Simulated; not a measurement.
# SnO2: P on a O site, part 2 of 3

Aim: put P on a O site into a supercell of SnO2 (Pbcn host), relax it, and see where its spin, its levels and any extra charge sit.

DFT PBE, scalar-relativistic, plane waves, PAW. Earlier steps stand in the parts before.

### 4 The neutral defect

File input.yaml:

```yaml
crystal:
  lattice:
    - [-4.735146, 5.750912, 5.247114]
    - [4.735146, -5.750912, 5.247114]
    - [4.735146, 5.750912, -5.247114]
  atoms:
    - { symbol: Sn, position: [0.6991416582, 0.1172090042, 0.0818098993], spin: 0.2 }
    - { symbol: Sn, position: [0.2052882151, 0.6214561179, 0.0863141794] }
    - { symbol: Sn, position: [0.2229868946, 0.1398341066, 0.5895645005] }
    - { symbol: Sn, position: [0.7164311964, 0.6191858487, 0.5960869965] }
    - { symbol: Sn, position: [0.5411618562, 0.1200815717, 0.410303963] }
    - { symbol: Sn, position: [0.0746366893, 0.6571614714, 0.448284725], spin: 0.2 }
    - { symbol: Sn, position: [0.0272024365, 0.1206425015, 0.912983934] }
    - { symbol: Sn, position: [0.5366609142, 0.6261427438, 0.9209712483] }
    - { symbol: Sn, position: [0.2949559428, 0.3779428447, 0.4133558844] }
    - { symbol: Sn, position: [0.8065730753, 0.8882797961, 0.4240558343] }
    - { symbol: Sn, position: [0.7786936982, 0.3798387491, 0.9015435423], spin: 0.2 }
    - { symbol: Sn, position: [0.2816473348, 0.8668421522, 0.917410411] }
    - { symbol: Sn, position: [0.4352483287, 0.3537622402, 0.0620460521] }
    - { symbol: Sn, position: [0.9614626922, 0.8796111919, 0.089298434] }
    - { symbol: Sn, position: [0.9627249641, 0.3755877035, 0.580597698] }
    - { symbol: Sn, position: [0.4752255085, 0.8796695714, 0.5861341253] }
    - { symbol: P, position: [0.7980284345, 0.453778039, 0.2029824456], spin: 0.2 }
    - { symbol: O, position: [0.3385381216, 0.8996526205, 0.1681640594] }
    - { symbol: O, position: [0.3426253625, 0.414629701, 0.6659864342] }
    - { symbol: O, position: [0.8348155807, 0.8904969385, 0.6577219817] }
    - { symbol: O, position: [0.9033202567, 0.0742199419, 0.0655293605] }
    - { symbol: O, position: [0.4100113972, 0.5780450996, 0.0731200055] }
    - { symbol: O, position: [0.4145019475, 0.0758993617, 0.5608365377] }
    - { symbol: O, position: [0.9271996986, 0.5930372244, 0.5887118861] }
    - { symbol: O, position: [0.7387084963, 0.1614469838, 0.3321159136] }
    - { symbol: O, position: [0.250591444, 0.6793888697, 0.3399897569] }
    - { symbol: O, position: [0.2192295158, 0.1638708715, 0.8224555844] }
    - { symbol: O, position: [0.7343631964, 0.6704055416, 0.8393895654] }
    - { symbol: O, position: [0.5166995386, 0.3430828314, 0.4311228755] }
    - { symbol: O, position: [0.0305937663, 0.8655566487, 0.4475008529] }
    - { symbol: O, position: [0.0040244546, 0.3490915032, 0.9524078671] }
    - { symbol: O, position: [0.5092696528, 0.8414488851, 0.9343384824] }
    - { symbol: O, position: [0.4683039224, 0.1428678649, 0.0600205478] }
    - { symbol: O, position: [0.9901894325, 0.6587271181, 0.0554337263] }
    - { symbol: O, position: [0.9954079061, 0.1659233876, 0.574249099] }
    - { symbol: O, position: [0.497141595, 0.6506670241, 0.5483749159] }
    - { symbol: O, position: [0.2560727185, 0.3259102097, 0.1638762791] }
    - { symbol: O, position: [0.7639872357, 0.8163426752, 0.1683385585] }
    - { symbol: O, position: [0.7630476782, 0.3300373415, 0.6612383442] }
    - { symbol: O, position: [0.285891983, 0.8443733938, 0.6846521012] }
    - { symbol: O, position: [0.097427773, 0.4293676791, 0.4378340375] }
    - { symbol: O, position: [0.5992264404, 0.9218896941, 0.4339118244] }
    - { symbol: O, position: [0.5546552055, 0.3966645124, 0.9010447013] }
    - { symbol: O, position: [0.0855330134, 0.9229755791, 0.935527922] }
    - { symbol: O, position: [0.1639648719, 0.1014993461, 0.3338240049] }
    - { symbol: O, position: [0.6840136658, 0.5560357096, 0.2965829447] }
    - { symbol: O, position: [0.6683926715, 0.0981552673, 0.832431399] }
    - { symbol: O, position: [0.1638807059, 0.5881763531, 0.832431956] }
magnetization:
  spin_polarized: true
basis:
  ecutwfc: 420
  fft_grid_basis: typed
kpoints:
  mp_grid: { grid: [2, 2, 2] }
hamiltonian:
  xc: pbe
  pseudopotentials: { kind: paw }
scf:
  occupations: { method: gaussian, width: 0.05 }
output:
  forces: true
  stress: false
  eigenvalues: true
  bader: true
  write_density: true
  volumetric_format: npy
  populations: true
```

On the command line:

```
dft run input.yaml --threads 4 --pin off --max-ram 10240MiB --backend cpu --events-out ev --progress --plain --runs-dir out
```

The log of the run:

```text
Warning: RAYON_NUM_THREADS=4 ignored (pool sized by the plan → 4); use --threads N
[... 10 set-up lines as earlier in the session ...]
Crystal: 48 atoms, lattice volume = 571.545 Å³
Basis set: ecut = 420 eV, 11169 PW (Γ), exchange–correlation on 128×128×128 points (8 copies of the dense FFT grid, shifted against one another)
Bands: 256, of which v1, the nominal top of the filled ones, is band 208 counted from 1 (207 counted from 0)
[... 2 set-up lines as earlier in the session ...]
Magnetic group: BNS 1.1 (UNI 1), of the structure as read, at distance tolerance 8.3e-5 Å
k-points: 8
[... 7 set-up lines as earlier in the session ...]
Initial density: superposition of atomic densities (chi_scale 0.1, normalization cell, long waves kept (reshape's long-wave potential 0.30 eV rms))
Starting moments: Σ|m| = 0.8 μB on 4 of 48 sites
[... 2 set-up lines as earlier in the session ...]
SCF iter   1: F=—  HF=-114735.960273 eV  |F-HF|=—  |Δ(HF+E_count)|=         —  Δρ=4.39e-2 (↑4.20e-2 ↓4.39e-2)  dr2=3.43e1  dr2_m=8.39e-2  M=0.122 μB ∫|m|=0.159 μB  β_m=0.30  ethr=3.10e-3  ⟨swp⟩=6.2  Hψ=17652  notcnv=0  defer=325
preconditioner: auto → Kerker (q_TF=auto, 2.587 Å⁻¹)  [metal: Δε(μ)=0.007 eV  Ē_g=19.733 eV  σ=0.050 eV  W_gap=0.08  n_scr=170 (ndim 8)  ℏωp=31.6 eV  f_vac=0.000  D(μ)=4.01/eV (n_scr^D=14)]
spin=Collinear: Kerker preconditioning applied to the charge; magnetization (m = ρ↑ − ρ↓) channel mixes plain (no charge-response kernel on spin).
SCF iter   2: F=—  HF=-114731.159077 eV  |F-HF|=—  |Δ(HF+E_count)|=    4.80e0  Δρ=3.05e-2 (↑2.91e-2 ↓3.05e-2)  dr2=1.73e1  dr2_m=4.14e-2  M=0.111 μB ∫|m|=0.140 μB  β_m=0.30  ethr=3.10e-3  ⟨swp⟩=2.0  Hψ=4947  notcnv=0  defer=680
SCF iter   3: F=—  HF=-114727.519312 eV  |F-HF|=—  |Δ(HF+E_count)|=    3.64e0  Δρ=1.32e-2 (↑1.25e-2 ↓1.32e-2)  dr2=3.52e0  dr2_m=2.07e-2  M=0.087 μB ∫|m|=0.118 μB  β_m=0.30  ethr=3.10e-3  ⟨swp⟩=3.2  Hψ=5868  notcnv=0  defer=680
SCF iter   4: F=—  HF=-114727.038276 eV  |F-HF|=—  |Δ(HF+E_count)|=   4.81e-1  Δρ=4.70e-3 (↑4.69e-3 ↓4.70e-3)  dr2=7.34e-1  dr2_m=1.06e-2  M=0.063 μB ∫|m|=0.086 μB  β_m=0.30  ethr=8.48e-4  ⟨swp⟩=3.8  Hψ=7542  notcnv=0  defer=674
SCF iter   5: F=—  HF=-114726.977264 eV  |F-HF|=—  |Δ(HF+E_count)|=   6.10e-2  Δρ=3.54e-3 (↑3.54e-3 ↓3.44e-3)  dr2=4.13e-1  dr2_m=5.34e-3  M=0.053 μB ∫|m|=0.073 μB  β_m=0.30  ethr=1.77e-4  ⟨swp⟩=2.6  Hψ=4443  notcnv=0  defer=674
SCF iter   6: F=—  HF=-114726.957965 eV  |F-HF|=—  |Δ(HF+E_count)|=   1.93e-2  Δρ=1.72e-3 (↑1.53e-3 ↓1.72e-3)  dr2=7.17e-2  dr2_m=2.71e-3  M=0.042 μB ∫|m|=0.059 μB  β_m=0.30  ethr=9.96e-5  ⟨swp⟩=3.2  Hψ=5144  notcnv=0  defer=674
SCF iter   7: F=—  HF=-114726.942536 eV  |F-HF|=—  |Δ(HF+E_count)|=   1.54e-2  Δρ=1.17e-3 (↑1.02e-3 ↓1.17e-3)  dr2=2.92e-2  dr2_m=1.38e-3  M=0.036 μB ∫|m|=0.050 μB  β_m=0.30  ethr=1.73e-5  ⟨swp⟩=2.9  Hψ=6428  notcnv=0  defer=670
SCF iter   8: F=—  HF=-114726.948179 eV  |F-HF|=—  |Δ(HF+E_count)|=   5.64e-3  Δρ=7.19e-4 (↑6.61e-4 ↓7.19e-4)  dr2=1.23e-2  dr2_m=7.10e-4  M=0.030 μB ∫|m|=0.042 μB  β_m=0.30  ethr=7.04e-6  ⟨swp⟩=2.0  Hψ=4972  notcnv=0  defer=670
Mixer restart at iter 8: flushing history
spin-set hold released at iteration 8 (site moments contracting): the magnetisation degrees of freedom join the quasi-Newton model from the next iteration; the mixer history was flushed
SCF iter   9: F=—  HF=-114726.949258 eV  |F-HF|=—  |Δ(HF+E_count)|=   1.08e-3  Δρ=5.46e-4 (↑4.98e-4 ↓5.46e-4)  dr2=9.48e-3  dr2_m=3.68e-4  M=0.026 μB ∫|m|=0.036 μB  β_m=0.65  ethr=2.97e-6  ⟨swp⟩=1.1  Hψ=3427  notcnv=0  defer=670
SCF iter  10: F=—  HF=-114726.950681 eV  |F-HF|=—  |Δ(HF+E_count)|=   1.42e-3  Δρ=1.84e-4 (↑1.84e-4 ↓1.84e-4)  dr2=2.97e-3  dr2_m=7.10e-6  M=0.009 μB ∫|m|=0.013 μB  β_m=0.69  ethr=2.29e-6  ⟨swp⟩=2.1  Hψ=4989  notcnv=0  defer=670
SCF iter  11: F=—  HF=-114726.950417 eV  |F-HF|=—  |Δ(HF+E_count)|=   2.64e-4  Δρ=1.10e-4 (↑1.10e-4 ↓1.08e-4)  dr2=1.09e-3  dr2_m=9.60e-6  M=0.002 μB ∫|m|=0.004 μB  β_m=0.85  ethr=7.15e-7  ⟨swp⟩=2.0  Hψ=5487  notcnv=0  defer=670
SCF iter  12: F=—  HF=-114726.950207 eV  |F-HF|=—  |Δ(HF+E_count)|=   2.09e-4  Δρ=5.48e-5 (↑5.48e-5 ↓5.35e-5)  dr2=1.31e-4  dr2_m=6.24e-7  M=-0.003 μB ∫|m|=0.004 μB  β_m=0.92  ethr=2.64e-7  ⟨swp⟩=2.1  Hψ=4983  notcnv=0  defer=670
SCF iter  13: F=—  HF=-114726.950203 eV  |F-HF|=—  |Δ(HF+E_count)|=   4.69e-6  Δρ=4.57e-5 (↑4.41e-5 ↓4.57e-5)  dr2=5.42e-5  dr2_m=2.44e-7  M=-0.002 μB ∫|m|=0.003 μB  β_m=0.84  ethr=3.15e-8  ⟨swp⟩=3.0  Hψ=5904  notcnv=0  defer=670
SCF iter  14: F=—  HF=-114726.950235 eV  |F-HF|=—  |Δ(HF+E_count)|=   3.23e-5  Δρ=1.37e-5 (↑1.37e-5 ↓1.37e-5)  dr2=5.18e-6  dr2_m=9.54e-8  M=-0.001 μB ∫|m|=0.002 μB  β_m=0.89  ethr=1.31e-8  ⟨swp⟩=2.1  Hψ=5403  notcnv=0  defer=670
SCF iter  15: F=—  HF=-114726.950235 eV  |F-HF|=—  |Δ(HF+E_count)|=   4.37e-7  Δρ=4.45e-6 (↑4.27e-6 ↓4.45e-6)  dr2=9.80e-7  dr2_m=1.41e-8  M=-0.000 μB ∫|m|=0.001 μB  β_m=0.94  ethr=1.25e-9  ⟨swp⟩=2.6  Hψ=5630  notcnv=0  defer=670
SCF iter  16: F=—  HF=-114726.950235 eV  |F-HF|=—  |Δ(HF+E_count)|=   5.30e-8  Δρ=4.10e-6 (↑4.10e-6 ↓3.93e-6)  dr2=5.70e-7  dr2_m=1.23e-9  M=-0.000 μB ∫|m|=0.000 μB  β_m=0.83  ethr=2.36e-10  ⟨swp⟩=2.6  Hψ=5510  notcnv=0  defer=670
SCF iter  17: F=—  HF=-114726.950235 eV  |F-HF|=—  |Δ(HF+E_count)|=   7.81e-8  Δρ=1.35e-6 (↑1.35e-6 ↓1.35e-6)  dr2=1.40e-7  dr2_m=1.22e-10  M=-0.000 μB ∫|m|=0.000 μB  β_m=0.91  ethr=1.37e-10  ⟨swp⟩=2.1  Hψ=5069  notcnv=0  defer=670
SCF iter  18: F=-114726.950235 eV  HF=-114726.950235 eV  |F-HF|=2.92e-8  |Δ(HF+E_count)|=   2.19e-8  Δρ=8.92e-7 (↑8.92e-7 ↓8.47e-7)  dr2=3.83e-8  dr2_m=1.79e-10  M=0.000 μB ∫|m|=0.000 μB  ethr=2.41e-11  ⟨swp⟩=15.4  Hψ=21274  notcnv=0
SCF 1 converged in 18 iterations: F = -114726.950235 eV  dr2 = 3.83e-8
WARN: the starting moments were not kept: the SCF closed with an absolute magnetisation of 6.3e-5 μB, where they sum to 0.8 μB in size (4 sites). That is at most 0.1 of that sum. Measured as dr2_m measures the in/out step, that magnetisation stands 1.5e-10 eV from none, at or under the dr2_threshold of 1.0e-7 eV: it is no larger than a step whose dr2_m would equal this threshold. The system may hold no moment; this SCF shows only that its start led to no more than that. To try another start: raise the starting moments (crystal.atoms[].spin, magnetization.per_species, magnetization.initial_magnetization, or on a non-collinear deck that types none of these the spinor_matrix: blocks that start its atoms; where the total moment is fixed, keep their sum and leave initial_magnetization as it is; typed ones take the place of any that the run laid by itself, positive ones on a crystal's lanthanoids without a Hubbard term where scf.initial_density.shell_occupations: [] is typed) or, if the notice of its spin-set hold's release reads "site moments contracting" or "site moments show no strong build", lengthen the hold (scf.mixing.spin_hold: { on: { confirm: 4 } }). Each may lead to a state that holds a moment. A second SCF, from the converged charge density, with the starting moments and any scf.initial_density.shell_occupations laid on it anew, would have followed, and was not run: the deck does not ask for one (magnetization.retry_lost_moments is false, the default). To let it run, set magnetization.retry_lost_moments: true and run the deck again, where that key's refused combinations let it; where memory then withholds it, that run's warning says so.
SCF converged after 18 iterations
Magnetization: 0.0000 μB (207.5000 up, 207.5000 down)
Absolute magnetization: 0.0001 μB (∫|ρ↑−ρ↓|, with the PAW one-centre terms)
Spin contamination: 0.0000 ħ² per cell (⟨S²⟩ above its minimum at these occupations)
Per-site moments (μB) at R_I (Å): [(3.615085837212053e-7, 0.8386457780620068), (-3.619385871258555e-8, 0.8387923580469977), (3.1738222369162497e-7, 0.8398543374061173), (6.111150293532505e-7, 0.825931559748709), (2.1923145224489232e-7, 0.833271171456139), (-4.7288322634187494e-8, 0.8226297787680468), (6.225324418841599e-7, 0.8399122116965965), (2.030672412608925e-8, 0.8299732105527998), (-7.352074603954643e-9, 0.8338141027862828), (1.1576572811900258e-6, 0.831743678907086), (2.0668004523942757e-7, 0.8184066339750647), (1.151466595147262e-7, 0.8373773644819577), (-6.184328700715396e-8, 0.8371237792351918), (1.2276209411734564e-7, 0.8281962613971533), (7.46598562560278e-8, 0.8281286039770422), (3.540052548111895e-7, 0.8272618299397848), (1.6082861633566337e-6, 0.7092433254465015), (5.335742486715231e-7, 0.833271171456139), (4.07663742860091e-7, 0.8407578034267823), (2.699727980829215e-7, 0.8513988655934511), (7.714546147854161e-7, 0.8440034432779502), (3.114446963724102e-7, 0.8448877307729937), (2.8198719868823865e-8, 0.8437031922232519), (5.292197386063468e-7, 0.8347992162528028), (7.664257315602081e-7, 0.8454949813220538), (1.2222910085163692e-6, 0.8387923580469977), (1.9685375944818495e-7, 0.8371237792351918), (4.115825708340663e-7, 0.825931559748709), (1.0860107618486392e-6, 0.8435883727393333), (5.771644910026251e-7, 0.8398543374061173), (1.0765687380244692e-6, 0.8399122116965965), (3.576880122290159e-7, 0.8299732105527998), (1.5835372689355547e-6, 0.8373773644819577), (1.0209334528680898e-6, 0.8281962613971533), (2.0243619665358504e-7, 0.8281286039770422), (7.335868162379846e-7, 0.8414022694259126), (9.479874253682974e-7, 0.8338141027862828), (1.3013779266400457e-6, 0.831743678907086), (6.166237969906835e-7, 0.8184066339750647), (1.2664246028076445e-7, 0.8226297787680468), (7.986124499479947e-7, 0.8397176163610576), (7.437493021903844e-7, 0.8357403876022714), (1.3661711804497465e-6, 0.8579498919976694), (2.945857998811957e-7, 0.8393226593968874), (5.580987802841426e-7, 0.8381723100586801), (7.170772279984463e-7, 0.7092433254465015), (2.0578022797207026e-8, 0.8272618299397848), (6.246449622297569e-7, 0.8440809784822134)]
Free energy (F): -114726.950235 eV
Harris-Foulkes:  -114726.950235 eV  (|F-HF|=2.92e-8)
Internal energy: -114726.943764 eV  (E = F + TS)
E sigma→0 (E₀):  -114726.947000 eV
Entropy (-TS):   -0.006472 eV (-0.135 meV/atom)
Fermi energy:    12.623651 eV
--- Per-component energies (eV) ---
  E_band       = -762.238941
  E_kinetic    = 8577.570794
  E_local      = -22048.240668  (includes V_loc(G=0)·N_el)
  E_nonlocal   = 1059.658771
  E_hartree    = 11607.270292
  E_xc         = -8436.804109
  E_vxc        = -4489.975795  (∫ρ·V_xc dr)
  E_paw        = -71833.193268  (= ΣΔE_a)
  E_vpaw       = -7075.872788  (= ΣTr[D̂ρ^β])
  E_aug_tail   = 0.076104  (compensation charges beyond the density's cutoff)
  E_ewald      = -33653.281680
  E_smearing   = -0.006472  (= −TS)
  E_closure    = -0.000000  (closes the sum)
  Σ components = -114726.950235   (vs F -114726.950235, Δ=0.00e0)
--- Forces (eV/Å), atoms counted from 1 ---
  atom   1  Sn    -0.00250710    -0.00232159     0.00042879
  atom   2  Sn     0.00053472     0.00105412    -0.00132074
  atom   3  Sn     0.00224921     0.00079251    -0.00057906
  atom   4  Sn    -0.00255490    -0.00377411     0.00272477
  atom   5  Sn     0.00101769    -0.00004586     0.00162974
  atom   6  Sn     0.00170133     0.00986459     0.00223134
  atom   7  Sn    -0.00171529    -0.00093078    -0.00107351
  atom   8  Sn    -0.00073431    -0.00094977     0.00474280
  atom   9  Sn     0.00248201    -0.00237090    -0.00157866
  atom  10  Sn    -0.00273430     0.00139791    -0.00426296
  atom  11  Sn    -0.00876540    -0.00459537     0.00064221
  atom  12  Sn    -0.00096423    -0.00114315    -0.00022064
  atom  13  Sn     0.00250279     0.00268299    -0.00246556
  atom  14  Sn    -0.00088040     0.00024680     0.00139510
  atom  15  Sn    -0.00201311    -0.00125648     0.00133691
  atom  16  Sn     0.00095343     0.00121419    -0.00326817
  atom  17  P      0.00567550     0.00673209    -0.00284323
  atom  18  O      0.00163955    -0.00051735    -0.00065206
  atom  19  O     -0.00173856    -0.00077376    -0.00107613
  atom  20  O      0.00211797    -0.00266634     0.00218528
  atom  21  O      0.00175663    -0.00168881     0.00094610
  atom  22  O      0.00174899    -0.00137818    -0.00291212
  atom  23  O      0.00072909     0.00031364     0.00328596
  atom  24  O     -0.00012994     0.00216138    -0.00321609
  atom  25  O      0.00077830     0.00133041    -0.00266909
  atom  26  O     -0.00531580    -0.00080874     0.00386575
  atom  27  O      0.00112518     0.00017016    -0.00003778
  atom  28  O      0.00046312     0.00167121    -0.00203917
  atom  29  O     -0.00327180     0.00110924    -0.00214306
  atom  30  O      0.00325576    -0.00226703     0.00333584
  atom  31  O      0.00012316    -0.00069779     0.00059965
  atom  32  O      0.00112566    -0.00009719     0.00014753
  atom  33  O      0.00037093    -0.00094556    -0.00030163
  atom  34  O     -0.00082566     0.00192763     0.00234451
  atom  35  O      0.00169032    -0.00192764    -0.00189605
  atom  36  O     -0.00055643     0.00107372     0.00116468
  atom  37  O     -0.00139342    -0.00214003     0.00108702
  atom  38  O      0.00230712    -0.00146859     0.00160679
  atom  39  O      0.00195446    -0.00060864    -0.00210111
  atom  40  O      0.00010580     0.00095406     0.00394085
  atom  41  O     -0.00245655     0.00211294    -0.00205801
  atom  42  O     -0.00164472     0.00156980     0.00099386
  atom  43  O     -0.00063417    -0.00291667    -0.00428861
  atom  44  O      0.00096737     0.00179785    -0.00132804
  atom  45  O     -0.00201969     0.00134115     0.00266632
  atom  46  O      0.00136968    -0.00826483    -0.00226244
  atom  47  O      0.00130787     0.00172427     0.00290491
  atom  48  O      0.00080718     0.00331412     0.00039726
  max |Σ_I F_I| component: 1.00e-5 eV/Å
--- Band table (eV; the first three rows and the last of 16) ---
[... 4 lines left out ...]
--- Löwdin populations: 48 sites ---
  site symbol       q [e]    m [muB]
     0     Sn     12.5001     0.0000
     1     Sn     12.2820    -0.0000
     2     Sn     12.2854     0.0000
     3     Sn     12.3237     0.0000
     4     Sn     12.2891     0.0000
     5     Sn     12.4926    -0.0000
     6     Sn     12.3099     0.0000
     7     Sn     12.2813    -0.0000
     8     Sn     12.2807    -0.0000
     9     Sn     12.3351     0.0000
    10     Sn     12.4717     0.0000
    11     Sn     12.2828     0.0000
    12     Sn     12.3187    -0.0000
    13     Sn     12.2882     0.0000
    14     Sn     12.2842     0.0000
    15     Sn     12.2907     0.0000
    16      P      4.7461     0.0000
    17      O      6.8029     0.0000
    18      O      6.7995     0.0000
    19      O      6.7871     0.0000
    20      O      6.7981     0.0000
    21      O      6.7954     0.0000
    22      O      6.8045     0.0000
    23      O      6.8051     0.0000
    24      O      6.8090     0.0000
    25      O      6.8050     0.0000
    26      O      6.8012     0.0000
    27      O      6.8082     0.0000
    28      O      6.7970     0.0000
    29      O      6.8164     0.0000
    30      O      6.8004     0.0000
    31      O      6.7999     0.0000
    32      O      6.8166     0.0000
    33      O      6.8128     0.0000
    34      O      6.8055     0.0000
    35      O      6.8027     0.0000
    36      O      6.7981     0.0000
    37      O      6.8020     0.0000
    38      O      6.7988     0.0000
    39      O      6.7945     0.0000
    40      O      6.8090     0.0000
    41      O      6.7984     0.0000
    42      O      6.8023     0.0000
    43      O      6.8035     0.0000
    44      O      6.8044     0.0000
    45      O      6.6935     0.0000
    46      O      6.8033     0.0000
    47      O      6.7989     0.0000
  spilling = 0.005214 (of n_electrons = 415.000000)
--- Bader charges: 48 sites ---
  site symbol  charge [e]  shift [e]    m [muB]
     0     Sn      2.2250     0.0112     0.0000
     1     Sn      2.4749     0.0149     0.0000
     2     Sn      2.4730     0.0150     0.0000
     3     Sn      2.4066     0.0138     0.0000
     4     Sn      2.4679     0.0152     0.0000
     5     Sn      2.2226     0.0131     0.0000
     6     Sn      2.4339     0.0137     0.0000
     7     Sn      2.4770     0.0152     0.0000
     8     Sn      2.4763     0.0151     0.0000
     9     Sn      2.3969     0.0134     0.0000
    10     Sn      2.2590     0.0113     0.0000
    11     Sn      2.4747     0.0154     0.0000
    12     Sn      2.4307     0.0146     0.0000
    13     Sn      2.4704     0.0151     0.0000
    14     Sn      2.4764     0.0153     0.0000
    15     Sn      2.4609     0.0151     0.0000
    16      P      0.1064     0.0023     0.0000
    17      O     -1.2494     0.0079     0.0000
    18      O     -1.2422     0.0079     0.0000
    19      O     -1.2302     0.0072     0.0000
    20      O     -1.2398     0.0074     0.0000
    21      O     -1.2386     0.0074     0.0000
    22      O     -1.2490     0.0074     0.0000
    23      O     -1.2450     0.0068     0.0000
    24      O     -1.2531     0.0074     0.0000
    25      O     -1.2518     0.0078     0.0000
    26      O     -1.2476     0.0081     0.0000
    27      O     -1.2591     0.0077     0.0000
    28      O     -1.2377     0.0074     0.0000
    29      O     -1.2528     0.0073     0.0000
    30      O     -1.2374     0.0069     0.0000
    31      O     -1.2470     0.0079     0.0000
    32      O     -1.2526     0.0071     0.0000
    33      O     -1.2512     0.0076     0.0000
    34      O     -1.2524     0.0078     0.0000
    35      O     -1.2451     0.0074     0.0000
    36      O     -1.2431     0.0077     0.0000
    37      O     -1.2440     0.0075     0.0000
    38      O     -1.2503     0.0080     0.0000
    39      O     -1.2455     0.0086     0.0000
    40      O     -1.2528     0.0073     0.0000
    41      O     -1.2397     0.0076     0.0000
    42      O     -1.2450     0.0067     0.0000
    43      O     -1.2476     0.0073     0.0000
    44      O     -1.2505     0.0076     0.0000
    45      O     -1.3493     0.0004     0.0000
    46      O     -1.2417     0.0067     0.0000
    47      O     -1.2410     0.0075     0.0000
  estimated error of the sums over rays = 6.3e-4 e
```

Run time: 6 min. Hardware: 4 threads of Arm Neoverse N1, shared host; peak memory 3.8 GiB.

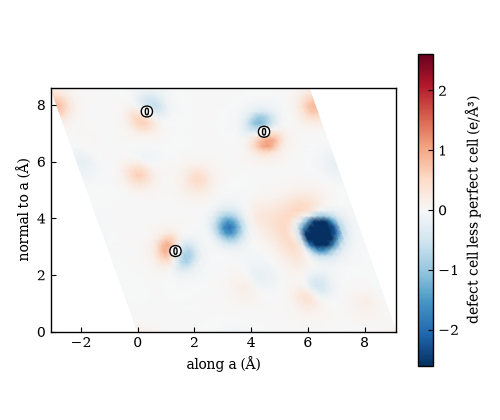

Density of the defect cell less that of the perfect one in a lattice plane of the grid's cell (edges 9.11 and 9.11 Å, at 0.164 of the third edge), which holds O; moved atoms show as pairs of gain and loss.

(Part 2 of 3 ends here.)
